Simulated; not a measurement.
Ca: field-gradient calculation

- system: Ca (1 atom in the cell)
- method: DFT, PBE, PAW with the program's default frozen-core files, scalar-relativistic, no spin polarisation

The structure derives from an entry of the Crystallography Open Database. It belongs to a series of runs on one base structure; here: z stretched by -2 % at fixed volume, PAW files. Figures and captions count atoms from 1; the log counts them from 0 in places.

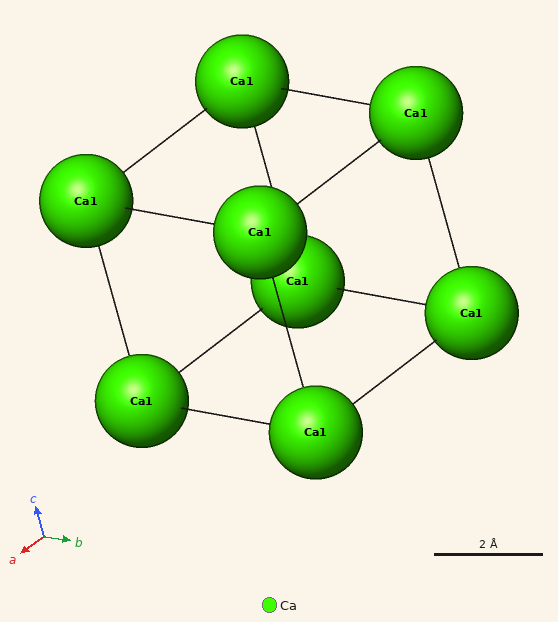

*The structure (spheres-only view of the cell of the calculation, seen at an oblique angle; atoms are numbered from 1 in the order of the input).*

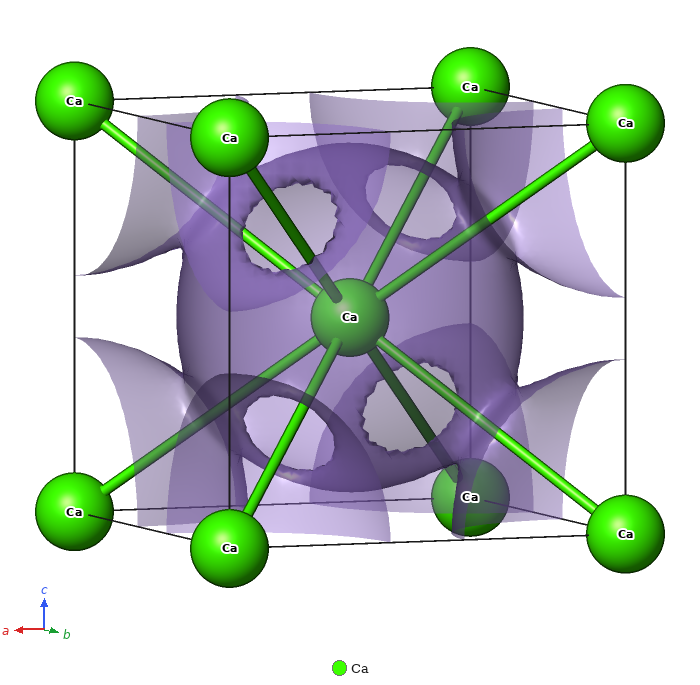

*Isosurface of the ELF at 0.4 (purple), seen at an oblique angle. Core shells and regions of very low density are left out. Sticks mark near contacts. The outline is the cell set on symmetry axes.*

Profiles from the grid: Ca–Ca (3.88 Å): the ELF is about 0.30 at the midpoint; no localised pair between them. Core electrons are frozen (PAW), so the fields are smoothed inside the atomic spheres.

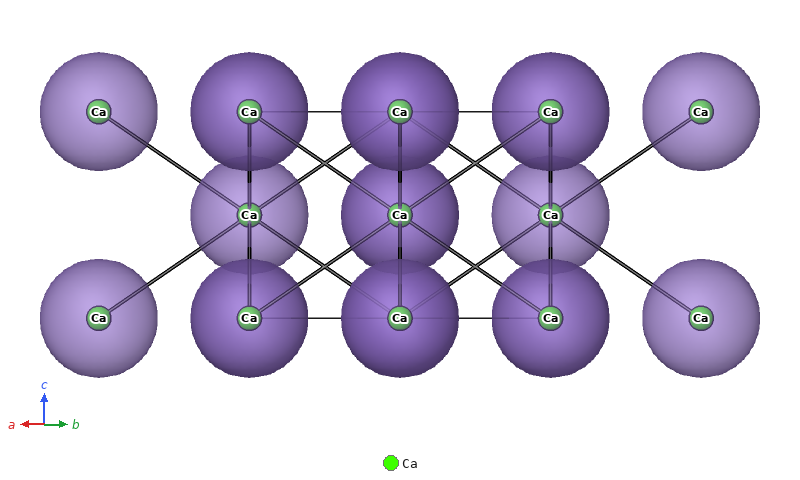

*Isosurface of the valence charge density (pseudo) at 0.1 e/Å³ (purple), seen along [110]. Sticks mark near contacts. The outline is the cell set on symmetry axes.*

At this value the density breaks into separate islands; it holds about 80 % of the electrons treated as valence (semicore included). It is pinched off along the Ca–Ca (3.88 Å) contacts. On the grid the lowest density along these lines, outside the cores, is 0.05 e/Å³ (Ca–Ca, 3.88 Å).

These pictures come from the run below.

## Input file
```yaml
crystal:
  lattice:
    - [-2.2627416999, 2.2627416999, 2.1952]
    - [2.2627416999, -2.2627416999, 2.1952]
    - [2.2627416999, 2.2627416999, -2.1952]
  atoms:
    - { symbol: Ca, position: [0.0, 0.0, 0.0] }
kpoints:
  mp_grid: { grid: [10, 10, 10] }
scf:
  occupations: { method: fermi_dirac, width: 0.05 }
hamiltonian:
  xc: pbe
  pseudopotentials: { kind: paw }
output:
  forces: true
  stress: true
  eigenvalues: true
  efg: { contact_densities: true }
  write_density: true
  write_potential: true
  elf: true
  volumetric_format: npy
```

Launched with:
```bash
dft run input.yaml --threads 1 --pin off --max-ram 2048MiB --backend cpu --events-out ev --progress --plain --runs-dir out
```

## The program's output
```
Engine: dft, aarch64-unknown-linux-gnu
Pseudopotentials: kind: paw
Pseudopotential: Ca, paw, valence charge 10, recommended cutoff 420 eV (normal), Ca.paw
Functional definition: PBE
  parameter kappa = 0.804
  parameter beta = 0.06672455060314922
  exchange = pbe_x(kappa = kappa, mu = beta*pi^2/3)
  correlation = pbe_c(beta = beta)
Crystal: 1 atoms, lattice volume = 44.958 Å³
Basis set: ecut = 420 eV, 919 PW (Γ), exchange–correlation on 54×54×54 points (8 copies of the dense FFT grid, shifted against one another)
Bands: 9, of which v1, the nominal top of the filled ones, is band 5 counted from 1 (4 counted from 0)
Symmetry: 16 space group operations
Space group: I4/mmm (ITA 139), of the structure as read, at distance tolerance 3.6e-5 Å
k-points: 102 of 1000
Non-local potential: Ca, projectors of the file, l = 0: 3, l = 1: 2, l = 2: 2
PAW form: soft (Blöchl's): semilocal exchange-correlation on the pseudo side does not see the compensation charge
PAW one-centre angular grid: Ca, 110 points (default); XC on 64 Gauss nodes
Initial density: superposition of atomic densities (neutral atoms: chi_scale 0, normalization atom), corrected by the library's trained network
Initial wavefunctions: pseudopotential atomic-orbital guess
Functional: x = pbe(κ = 0.804, μ = 0.2195149727645171), c = pbe(β = 0.06672455060314922)
SCF iter   1: F=—  HF=-1816.842767 eV  |F-HF|=—  |Δ(HF+E_count)|=         —  Δρ=1.11e-3  dr2=8.13e-4  ethr=1.77e-3  ⟨swp⟩=6.1  Hψ=7720  notcnv=0
preconditioner: auto → Kerker (q_TF=auto, 2.124 Å⁻¹)  [metal: Δε(μ)=0.010 eV  Ē_g=3.439 eV  σ=0.050 eV  W_gap=0.05  n_scr=12 (ndim 8)  ℏωp=7.8 eV  f_vac=0.000  D(μ)=1.58/eV (n_scr^D=12)]
SCF iter   2: F=—  HF=-1816.842824 eV  |F-HF|=—  |Δ(HF+E_count)|=   5.74e-5  Δρ=6.40e-4  dr2=2.77e-4  ethr=8.13e-6  ⟨swp⟩=2.4  Hψ=2103  notcnv=0
SCF iter   3: F=—  HF=-1816.842820 eV  |F-HF|=—  |Δ(HF+E_count)|=   4.79e-6  Δρ=1.76e-4  dr2=2.53e-5  ethr=2.77e-6  ⟨swp⟩=2.2  Hψ=1254  notcnv=0
SCF iter   4: F=—  HF=-1816.842820 eV  |F-HF|=—  |Δ(HF+E_count)|=   1.31e-7  Δρ=4.16e-5  dr2=3.41e-7  ethr=2.53e-7  ⟨swp⟩=2.0  Hψ=1121  notcnv=0
iter 5 did not close the SCF: its close was put off for the readings that it lacked (scf_convergence_deferred on its scf_iter line)
SCF iter   5: F=-1816.842820 eV  HF=-1816.842820 eV  |F-HF|=1.06e-9  |Δ(HF+E_count)|=   3.90e-7  Δρ=6.95e-6  dr2=3.60e-8  ethr=3.41e-9  ⟨swp⟩=2.1  Hψ=1128  notcnv=0
SCF iter   6: F=-1816.842820 eV  HF=-1816.842820 eV  |F-HF|=4.31e-10  |Δ(HF+E_count)|=   3.31e-9  Δρ=1.29e-6  dr2=5.13e-10  ethr=3.60e-10  ⟨swp⟩=4.8  Hψ=4497  notcnv=0
the search or the solves at the SCF's close seem to have found levels that the self-consistency loop had missed (the run counts 1). By its estimate they hold under 1e-12 electrons; where the run keeps them, the occupations were computed again with them
SCF 1 converged in 6 iterations: F = -1816.842820 eV  dr2 = 5.13e-10
  greatest PAW one-centre occupation: 0.996 electrons in one spin orbital (limit 2), on the Ca atom at site 0 (counted from 0), in its partial waves of l = 0
SCF converged after 6 iterations
Free energy (F): -1816.842820 eV
Harris-Foulkes:  -1816.842820 eV  (|F-HF|=4.31e-10)
Internal energy: -1816.829974 eV  (E = F + TS)
E sigma→0 (E₀):  -1816.836397 eV
Entropy (-TS):   -0.012846 eV (-12.846 meV/atom)
Fermi energy:    4.571992 eV
--- Per-component energies (eV) ---
  E_band       = -180.705647
  E_kinetic    = 274.875201
  E_local      = -867.476757  (includes V_loc(G=0)·N_el)
  E_nonlocal   = 63.559495
  E_hartree    = 290.888930
  E_xc         = -135.620565
  E_vxc        = -169.015624  (∫ρ·V_xc dr)
  E_paw        = -858.205277  (= ΣΔE_a)
  E_vpaw       = -64.425357  (= ΣTr[D̂ρ^β])
  E_aug_tail   = -0.000006  (compensation charges beyond the density's cutoff)
  E_ewald      = -584.850995
  E_smearing   = -0.012846  (= −TS)
  E_closure    = -0.000000  (closes the sum)
  Σ components = -1816.842820   (vs F -1816.842820, Δ=0.00e0)
--- Forces (eV/Å), atoms counted from 1 ---
  atom   1  Ca     0.00000000    -0.00000000    -0.00000000
  max |Σ_I F_I| component: 3.94e-31 eV/Å
--- Stress (GPa, compression-positive) ---
       -0.970884      -0.000000      -0.000000
       -0.000000      -0.970884      -0.000000
       -0.000000       0.000000      -0.990542
  P = ⅓ Tr σ = -0.9774 GPa (-9.774 kbar)
--- PAW observables at the nuclei: V_zz in 10²¹ V/m², potentials from the cell's mean, atoms counted from 1 ---
  atom   1  Ca V_zz =    +0.130755   η = 0.0000   by run symmetry: allowed
            electrostatic potential = -2208.952113 V   contact ρ = 41260.521037 e/Å³
--- Band table (eV; the first three rows and the last of 102) ---
  k-point 0: bands = ["-37.6692", "-18.5924", "-18.5882", "-18.5882", "0.6111", "6.6747", "6.8043", "6.8043", "7.6592"]
  k-point 1: bands = ["-37.6682", "-18.5990", "-18.5959", "-18.5880", "0.7787", "6.6100", "6.7112", "6.9283", "7.5491"]
  k-point 2: bands = ["-37.6655", "-18.6269", "-18.6048", "-18.5876", "1.2661", "6.2860", "6.4846", "7.2851", "7.4566"]
  k-point 101: bands = ["-37.6498", "-18.6708", "-18.6708", "-18.6683", "4.6461", "4.7032", "8.0787", "8.0787", "8.4676"]
```

## File rho_z.tsv
```
# z_ang	rho[e/angstrom^3]
# format = dft-planar-average/11
# lattice	-2.262741700	2.262741700	2.195200000
# lattice	2.262741700	-2.262741700	2.195200000
# lattice	2.262741700	2.262741700	-2.195200000
# sites	1
# site	20	0.000000000	0.000000000	0.000000000
0.000000	6.031848e-1
0.143725	5.818366e-1
0.287450	5.207320e-1
0.431176	4.299217e-1
0.574901	3.268172e-1
0.718626	2.310638e-1
0.862351	1.565035e-1
1.006076	1.069080e-1
1.149802	7.807231e-2
1.293527	6.290439e-2
1.437252	5.535065e-2
1.580977	5.169900e-2
1.724702	5.003109e-2
1.868428	4.939046e-2
2.012153	4.939046e-2
2.155878	5.003109e-2
2.299603	5.169900e-2
2.443328	5.535065e-2
2.587053	6.290439e-2
2.730779	7.807231e-2
2.874504	1.069080e-1
3.018229	1.565035e-1
3.161954	2.310638e-1
3.305679	3.268172e-1
3.449405	4.299217e-1
3.593130	5.207320e-1
3.736855	5.818366e-1
```

## Key numbers

```csv
quantity,value
outcome,converged
space group (tolerance 0.01 Å),I4/mmm (139)
electrons treated,10
free energy,−1816.8428 eV
Fermi energy,4.572 eV
pressure,−0.98 GPa
field gradient V_zz (10²¹ V/m²),Ca 0.13
largest force (length of the vector),under 0.001 eV/Å
hardware,"1 thread of an Arm (aarch64) CPU, shared host"
wall time,3.9 s
peak memory,0.33 GiB
```
